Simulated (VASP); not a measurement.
# SnS: GW quasiparticle gap

Aim: the quasiparticle gap of SnS, and what it costs to get it. The cell has space group Pnma. The start is a cell from a database of measured crystal structures.

Program: VASP 6.6.1. Level of theory: PBE; plane waves and PAW (Sn_d_GW, S_GW), in the first sound run; inputs show where later runs differ. Results are calculated unless marked as measured.

## Step 1: Starting point

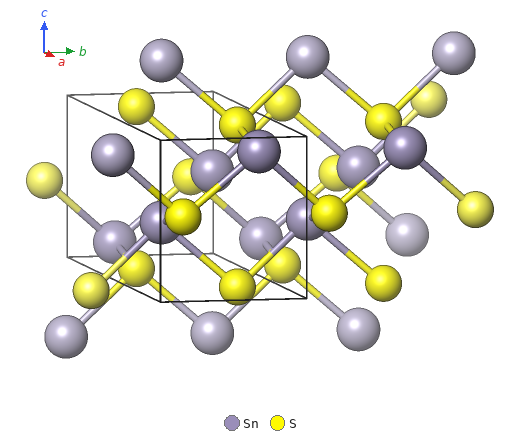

The starting structure, seen slightly off an axis (tin purple, sulfur yellow). 1×2×1 cells are drawn. Some periodic images of atoms are drawn too.

As a file:

```xyz
8
Lattice="11.2000 0.0000 0.0000 0.0000 3.9870 0.0000 0.0000 0.0000 4.3340" Properties=species:S:1:pos:R:3 pbc="T T T"
Sn    1.3373    0.9968    0.5192
Sn    4.2627    2.9903    2.6862
Sn    6.9373    0.9968    1.6478
Sn    9.8627    2.9903    3.8148
S     9.5290    0.9968    2.0773
S     7.2710    2.9903    4.2443
S     3.9290    0.9968    0.0897
S     1.6710    2.9903    2.2567
```

## Step 2: Ground state

The orbitals come from a self-consistent PBE run with a tight EDIFF and a narrow smearing. KPOINTS_OPT adds the bands along a path, which shows whether the mesh holds the band edges.

File INCAR:

```
SYSTEM = SnS
PREC = Accurate
ENCUT = 300
EDIFF = 1E-08
NELM = 100
ISMEAR = 0
SIGMA = 0.01
LREAL = .FALSE.
ALGO = Normal
GGA = PE
NBANDS = 49
LORBIT = 11
LWAVE = .TRUE.
LCHARG = .FALSE.
KPAR = 2
```

File POSCAR:

```
SnS
1.0
   11.2000000000      0.0000000000      0.0000000000
    0.0000000000      3.9870000000      0.0000000000
    0.0000000000      0.0000000000      4.3340000000
Sn S
4 4
Direct
    0.1194000000      0.2500000000      0.1198000000
    0.3806000000      0.7500000000      0.6198000000
    0.6194000000      0.2500000000      0.3802000000
    0.8806000000      0.7500000000      0.8802000000
    0.8508000000      0.2500000000      0.4793000000
    0.6492000000      0.7500000000      0.9793000000
    0.3508000000      0.2500000000      0.0207000000
    0.1492000000      0.7500000000      0.5207000000
```

File KPOINTS:

```
Automatic mesh
0
Gamma
1 4 4
0 0 0
```

File KPOINTS_OPT:

```
Line mode
8
Line-mode
Reciprocal
  0.00000000   0.00000000   0.00000000 GAMMA
  0.00000000   0.50000000   0.00000000 X

  0.00000000   0.50000000   0.00000000 X
  0.00000000   0.50000000   0.50000000 S

  0.00000000   0.50000000   0.50000000 S
  0.00000000   0.00000000   0.50000000 Y

  0.00000000   0.00000000   0.50000000 Y
  0.00000000   0.00000000   0.00000000 GAMMA

  0.00000000   0.00000000   0.00000000 GAMMA
  0.50000000   0.00000000   0.00000000 Z

  0.50000000   0.00000000   0.00000000 Z
  0.50000000   0.50000000   0.00000000 U

  0.50000000   0.50000000   0.00000000 U
  0.50000000   0.50000000   0.50000000 R

  0.50000000   0.50000000   0.50000000 R
  0.50000000   0.00000000   0.50000000 T

  0.50000000   0.00000000   0.50000000 T
  0.50000000   0.00000000   0.00000000 Z

  0.00000000   0.00000000   0.50000000 Y
  0.50000000   0.00000000   0.50000000 T

  0.50000000   0.50000000   0.00000000 U
  0.00000000   0.50000000   0.00000000 X

  0.00000000   0.50000000   0.50000000 S
  0.50000000   0.50000000   0.50000000 R
```

PAW data sets: Sn_d_GW and S_GW (PBE family, release 64).

Command:

```bash
mpirun -np 8 vasp_std
```

What it wrote:

```text
[banner, memory and clock lines left out]
running    8 mpi-ranks, on    1 nodes
 distrk:  each k-point on    4 cores,    2 groups
 distr:  one band on    1 cores,    4 groups

 POSCAR found type information on POSCAR SnS
 POSCAR found :  2 types and       8 ions
|                                                                             |
|           W    W    AA    RRRRR   N    N  II  N    N   GGGG   !!!           |
|           W    W   A  A   R    R  NN   N  II  NN   N  G    G  !!!           |
|           W    W  A    A  R    R  N N  N  II  N N  N  G       !!!           |
|           W WW W  AAAAAA  RRRRR   N  N N  II  N  N N  G  GGG   !            |
|           WW  WW  A    A  R   R   N   NN  II  N   NN  G    G                |
|           W    W  A    A  R    R  N    N  II  N    N   GGGG   !!!           |
|                                                                             |
|     For optimal performance we recommend to set                             |
|       NCORE = 2 up to number-of-cores-per-socket                            |
|     NCORE specifies how many cores store one orbital (NPAR=cpu/NCORE).      |
|     This setting can greatly improve the performance of VASP for DFT.       |
|     The default, NCORE=1 might be grossly inefficient on modern             |
|     multi-core architectures or massively parallel machines. Do your        |
|     Unfortunately you need to use the default for GW and RPA                |
|     calculations (for HF NCORE is supported but not extensively tested      |
|     yet).                                                                   |
|                                                                             |

 LDA part: xc-table for (Slater+PW92), standard interpolation
|                                                                             |
|           W    W    AA    RRRRR   N    N  II  N    N   GGGG   !!!           |
|           W    W   A  A   R    R  NN   N  II  NN   N  G    G  !!!           |
|           W    W  A    A  R    R  N N  N  II  N N  N  G       !!!           |
|           W WW W  AAAAAA  RRRRR   N  N N  II  N  N N  G  GGG   !            |
|           WW  WW  A    A  R   R   N   NN  II  N   NN  G    G                |
|           W    W  A    A  R    R  N    N  II  N    N   GGGG   !!!           |
|                                                                             |
|     The number of bands has been changed from the values supplied in        |
|     The orbitals not found in the WAVECAR file will be initialized with     |
|     random numbers, which is usually adequate. For correlated               |
|     calculations, however, you should redo the groundstate calculation.     |
|     I found NBANDS = 49. Now, NBANDS = 52.                                  |
|                                                                             |

 POSCAR, INCAR and KPOINTS ok, starting setup
 FFT: planning ... GRIDC
 FFT: planning ... GRID_SOFT
 FFT: planning ... GRID
 WAVECAR not read
 entering main loop
       N       E                     dE             d eps       ncg     rms          rms(c)
DAV:   1     0.866653877014E+03    0.86665E+03   -0.19750E+04  1396   0.477E+03
DAV:   2     0.251523176277E+03   -0.61513E+03   -0.57499E+03  1524   0.104E+03
DAV:   3     0.701881082408E+01   -0.24450E+03   -0.23695E+03  1528   0.378E+02
DAV:   4    -0.313574006645E+02   -0.38376E+02   -0.37427E+02  1604   0.203E+02
DAV:   5    -0.356345470588E+02   -0.42771E+01   -0.42408E+01  1568   0.843E+01    0.768E+00
DAV:   6    -0.348703507910E+02    0.76420E+00   -0.79097E+00  1736   0.353E+01    0.417E+00
DAV:   7    -0.349090259724E+02   -0.38675E-01   -0.12640E+00  1672   0.104E+01    0.232E+00
DAV:   8    -0.349248939165E+02   -0.15868E-01   -0.13631E-01  1704   0.663E+00    0.377E-01
DAV:   9    -0.349210547205E+02    0.38392E-02   -0.25498E-02  1712   0.281E+00    0.103E-01
DAV:  10    -0.349216022160E+02   -0.54750E-03   -0.51272E-03  1784   0.626E-01    0.571E-02
DAV:  11    -0.349216972690E+02   -0.95053E-04   -0.39204E-04  1752   0.218E-01    0.166E-02
DAV:  12    -0.349217018209E+02   -0.45518E-05   -0.64461E-05  1784   0.645E-02    0.578E-03
DAV:  13    -0.349217030239E+02   -0.12030E-05   -0.81305E-06  1656   0.387E-02    0.242E-03
DAV:  14    -0.349217028709E+02    0.15293E-06   -0.18392E-06  1800   0.116E-02    0.906E-04
DAV:  15    -0.349217027859E+02    0.85038E-07   -0.15698E-07  1512   0.333E-03    0.305E-04
DAV:  16    -0.349217027342E+02    0.51705E-07   -0.14023E-08   840   0.251E-03    0.123E-04
DAV:  17    -0.349217027107E+02    0.23547E-07   -0.61484E-09   760   0.211E-03    0.861E-05
DAV:  18    -0.349217027105E+02    0.16007E-09   -0.47959E-09   744   0.124E-03
   1 F= -.34921703E+02 E0= -.34921703E+02  d E =-.506502E-79
 Start KPOINTS_OPT (optional k-point list driver)
k-point batch [1-9\96]
       N       E                     dE             ncg
DAV:   1     0.214652052930E+04   -0.57728E+04     1408
DAV:   2    -0.357527975697E+04   -0.57218E+04     1636
DAV:   3    -0.565738036384E+04   -0.20821E+04     1556
DAV:   4    -0.597202827347E+04   -0.31465E+03     1544
DAV:   5    -0.601429118517E+04   -0.42263E+02     1608
DAV:   6    -0.601963355273E+04   -0.53424E+01     1644
DAV:   7    -0.602026789483E+04   -0.63434E+00     1680
DAV:   8    -0.602033565150E+04   -0.67757E-01     1780
DAV:   9    -0.602033866047E+04   -0.30090E-02     1712
DAV:  10    -0.602033894550E+04   -0.28503E-03     1796
DAV:  11    -0.602033897168E+04   -0.26174E-04     1784
DAV:  12    -0.602033897472E+04   -0.30413E-05     1800
DAV:  13    -0.602033897505E+04   -0.33467E-06     1560
DAV:  14    -0.602033897508E+04   -0.31871E-07     1000
DAV:  15    -0.602033897509E+04   -0.39363E-08      792
[...]
k-point batch [91-96\96]
       N       E                     dE             ncg
DAV:   1     0.698818893083E+04   -0.11115E+05      908
DAV:   2     0.313547898897E+04   -0.38527E+04     1048
DAV:   3     0.172331526046E+04   -0.14122E+04     1036
DAV:   4     0.152751741508E+04   -0.19580E+03     1036
DAV:   5     0.150303767895E+04   -0.24480E+02     1064
DAV:   6     0.149987197052E+04   -0.31657E+01     1104
DAV:   7     0.149941607530E+04   -0.45590E+00     1104
DAV:   8     0.149936555658E+04   -0.50519E-01     1192
DAV:   9     0.149936332131E+04   -0.22353E-02     1168
DAV:  10     0.149936312635E+04   -0.19496E-03     1200
DAV:  11     0.149936310898E+04   -0.17366E-04     1184
DAV:  12     0.149936310681E+04   -0.21717E-05     1152
DAV:  13     0.149936310659E+04   -0.21937E-06      960
DAV:  14     0.149936310656E+04   -0.25127E-07      792
DAV:  15     0.149936310656E+04   -0.19108E-08      528
 writing wavefunctions
```

It took 2.8 min on 8 MPI ranks of Intel Xeon Platinum 8259CL at 2.50GHz (Skylake/Cascade Lake), shared host; peak memory 1.4 GiB; 18 min of CPU time.

Lines that name or quote the potential files are left out of all logs, and their timing lines are given in words.

OUTCAR, selected parts (step 2):

```text
ion  position               nearest neighbor table
   1  0.119  0.250  0.120-   7 2.63   8 2.67   8 2.67
   2  0.381  0.750  0.620-   8 2.63   7 2.67   7 2.67
   3  0.619  0.250  0.380-   5 2.63   6 2.67   6 2.67
   4  0.881  0.750  0.880-   6 2.63   5 2.67   5 2.67
   5  0.851  0.250  0.479-   3 2.63   4 2.67   4 2.67
   6  0.649  0.750  0.979-   4 2.63   3 2.67   3 2.67
   7  0.351  0.250  0.021-   1 2.63   2 2.67   2 2.67
   8  0.149  0.750  0.521-   2 2.63   1 2.67   1 2.67

  LATTYP: Found a simple orthorhombic cell.
 ALAT       =     3.9870000000
 B/A-ratio  =     1.0870328568
 C/A-ratio  =     2.8091296714

 Subroutine GETGRP returns: Found  8 space group operations
 (whereof  2 operations were pure point group operations)

The static configuration has the point symmetry S_2 .
 The point group associated with its full space group is D_2h.

 Found      9 irreducible k-points:

   k-points           NKPTS =      9   k-points in BZ     NKDIM =      9   number of bands    NBANDS=     52

   dimension x,y,z NGX =    64 NGY =   24 NGZ =   24
   dimension x,y,z NGXF=   128 NGYF=   48 NGZF=   48

   ENCUT  =  300.0 eV  22.05 Ry    4.70 a.u.  15.82  5.63  6.12*2*pi/ulx,y,z

   NELECT =      80.0000    total number of electrons

 k-points in reciprocal lattice and weights: Automatic mesh
   0.00000000  0.00000000  0.00000000       0.062
   0.00000000  0.25000000  0.00000000       0.125
   0.00000000  0.50000000  0.00000000       0.062
   0.00000000  0.00000000  0.25000000       0.125
   0.00000000  0.25000000  0.25000000       0.250
   0.00000000  0.50000000  0.25000000       0.125
   0.00000000  0.00000000  0.50000000       0.062
   0.00000000  0.25000000  0.50000000       0.125
   0.00000000  0.50000000  0.50000000       0.062

 average (electrostatic) potential at core
       1 -75.6580       2 -75.6580       3 -75.6580       4 -75.6580       5 -89.7503
       6 -89.7503       7 -89.7503       8 -89.7503

 E-fermi :   4.9388

 k-point     1 :       0.0000    0.0000    0.0000
  band No.  band energies     occupation
    ...
     36       2.7633      2.00000
     37       2.9931      2.00000
     38       3.7052      2.00000
     39       4.1158      2.00000
     40       4.3736      2.00000
     41       5.8294      0.00000
     42       7.8269      0.00000
     43       7.8740      0.00000
     44       7.9422      0.00000
     45       8.2472      0.00000
    ...

 k-point     2 :       0.0000    0.2500    0.0000
  band No.  band energies     occupation
    ...
     36       2.8584      2.00000
     37       3.1641      2.00000
     38       4.0740      2.00000
     39       4.1159      2.00000
     40       4.6478      2.00000
     41       6.0626      0.00000
     42       6.3219      0.00000
     43       7.4321      0.00000
     44       7.5431      0.00000
     45       7.7184      0.00000
    ...

 k-point     3 :       0.0000    0.5000    0.0000
  band No.  band energies     occupation
    ...
     36       2.8363      2.00000
     37       3.8792      2.00000
     38       3.8792      2.00000
     39       3.9613      2.00000
     40       3.9613      2.00000
     41       6.1619      0.00000
     42       6.1619      0.00000
     43       6.5633      0.00000
     44       6.5633      0.00000
     45       7.0592      0.00000
    ...

  Total        4.2018661      2.2698078      1.3693278      0.0000000      0.0000000      0.0000000
  in kB       34.7856100     18.7908530     11.3361307      0.0000000      0.0000000      0.0000000
  external PRESSURE =      21.6375312 kB  Pullay stress =       0.0000000 kB

  energy-cutoff  :      300.00
  volume of cell :      193.53
      direct lattice vectors                 reciprocal lattice vectors
    11.200000000  0.000000000  0.000000000     0.089285714  0.000000000  0.000000000
     0.000000000  3.987000000  0.000000000     0.000000000  0.250815149  0.000000000
     0.000000000  0.000000000  4.334000000     0.000000000  0.000000000  0.230733733

 POSITION                                       TOTAL-FORCE (eV/Angst)
 -----------------------------------------------------------------------------------
      1.33728      0.99675      0.51921         0.020413     -0.000000     -0.050190
      4.26272      2.99025      2.68621        -0.020413     -0.000000     -0.050190
      6.93728      0.99675      1.64779         0.020413     -0.000000      0.050190
      9.86272      2.99025      3.81479        -0.020413     -0.000000      0.050190
      9.52896      0.99675      2.07729         0.052985      0.000000      0.069170
      7.27104      2.99025      4.24429        -0.052985      0.000000      0.069170
      3.92896      0.99675      0.08971         0.052985     -0.000000     -0.069170
      1.67104      2.99025      2.25671        -0.052985     -0.000000     -0.069170
 -----------------------------------------------------------------------------------
    total drift:                                0.000000     -0.000000      0.000000

  FREE ENERGIE OF THE ION-ELECTRON SYSTEM (eV)
  ---------------------------------------------------
  free  energy   TOTEN  =       -34.9217027105 eV

  energy  without entropy=      -34.9217027105  energy(sigma->0) =      -34.92170271

 total charge
# of ion       s       p       d       f       tot
--------------------------------------------------
    1        1.366   0.702  10.070   0.021  12.159
    2        1.366   0.702  10.070   0.021  12.159
    3        1.366   0.702  10.070   0.021  12.159
    4        1.366   0.702  10.070   0.021  12.159
    5        1.349   2.327   0.026   0.000   3.702
    6        1.349   2.327   0.026   0.000   3.702
    7        1.349   2.327   0.026   0.000   3.702
    8        1.349   2.327   0.026   0.000   3.702
--------------------------------------------------
tot         10.862  12.116  40.383   0.084  63.446

[... 3 further parts left out ...]
```

Numbers from this step:

```yaml
free_energy_toten: -34.92 eV
fermi_energy: 4.939 eV
pressure: 2.164 GPa
least_gap_on_mesh_and_path: 0.8465 eV
least_direct_gap_on_mesh_and_path: 1.016 eV
```

The highest empty bands on the path are converged less tightly, to about 0.1 eV. Electronic bands along the path, in eV, zero at the valence-band top; v1 is the highest filled band, c1 the lowest empty one:

| point | v4 | v3 | v2 | v1 | c1 | c2 | c3 | c4 |
| --- | --- | --- | --- | --- | --- | --- | --- | --- |
| Γ | -1.92 | -1.20 | -0.79 | -0.53 | 0.92 | 2.92 | 2.97 | 3.03 |
| X | -1.03 | -1.03 | -0.95 | -0.95 | 1.25 | 1.25 | 1.66 | 1.66 |
| S | -2.42 | -2.42 | -1.47 | -1.47 | 2.79 | 2.79 | 2.98 | 2.98 |
| Y | -0.98 | -0.98 | -0.10 | -0.10 | 1.49 | 1.49 | 1.97 | 1.97 |
| Γ | -1.92 | -1.20 | -0.79 | -0.53 | 0.92 | 2.92 | 2.97 | 3.03 |
| Z | -2.13 | -2.13 | -0.62 | -0.62 | 2.65 | 2.65 | 2.69 | 2.69 |
| U | -1.10 | -1.10 | -1.10 | -1.10 | 1.63 | 1.63 | 1.63 | 1.63 |
| R | -1.66 | -1.66 | -1.66 | -1.66 | 2.63 | 2.63 | 2.63 | 2.63 |
| T | -0.78 | -0.78 | -0.06 | -0.06 | 1.45 | 1.45 | 1.93 | 1.93 |
| Z | -2.13 | -2.13 | -0.62 | -0.62 | 2.65 | 2.65 | 2.69 | 2.69 |
| jump to Y | -0.98 | -0.98 | -0.10 | -0.10 | 1.49 | 1.49 | 1.97 | 1.97 |
| T | -0.78 | -0.78 | -0.06 | -0.06 | 1.45 | 1.45 | 1.93 | 1.93 |
| jump to U | -1.10 | -1.10 | -1.10 | -1.10 | 1.63 | 1.63 | 1.63 | 1.63 |
| X | -1.03 | -1.03 | -0.95 | -0.95 | 1.25 | 1.25 | 1.66 | 1.66 |
| jump to S | -2.42 | -2.42 | -1.47 | -1.47 | 2.79 | 2.79 | 2.98 | 2.98 |
| R | -1.66 | -1.66 | -1.66 | -1.66 | 2.63 | 2.63 | 2.63 | 2.63 |

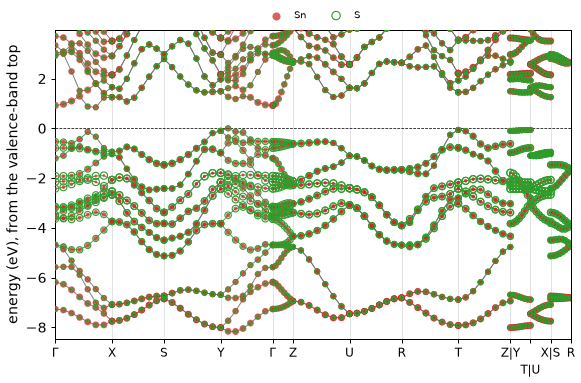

Electronic bands along the path; dots are coloured as in the legend, and their area grows with the weight.

The cell has a gap of 0.846 eV on mesh and path and a pressure of +2.2 GPa, which holds the misfit of the given cell and coordinates with this functional, and any error of cutoff, mesh and data sets. Spin-orbit coupling is left out, which can shift or reorder these edges. Forces of up to 0.087 eV/Å remain in these settings.

(Part 1 of 3 ends here.)

[Lines on the potential files, build, host, timing and source positions are cut from VASP's logs without a mark.]

[Logs are printed without paths, hosts, clocks, repeated set-up lines and the standing remarks that a program may print on its own settings, such as how far it seeks lower states.]

[Hosts, paths, dates, database ids (printed as entryN), source tags and the programs' standing remarks are cut or masked in the printed files.]

[Pressures printed for these runs are not shown converged in the cutoff: they can be off by several GPa and have the wrong sign.]

[In band tables of VASP the shares of atoms and orbitals are scaled to a sum of 1 inside the atoms' spheres.]
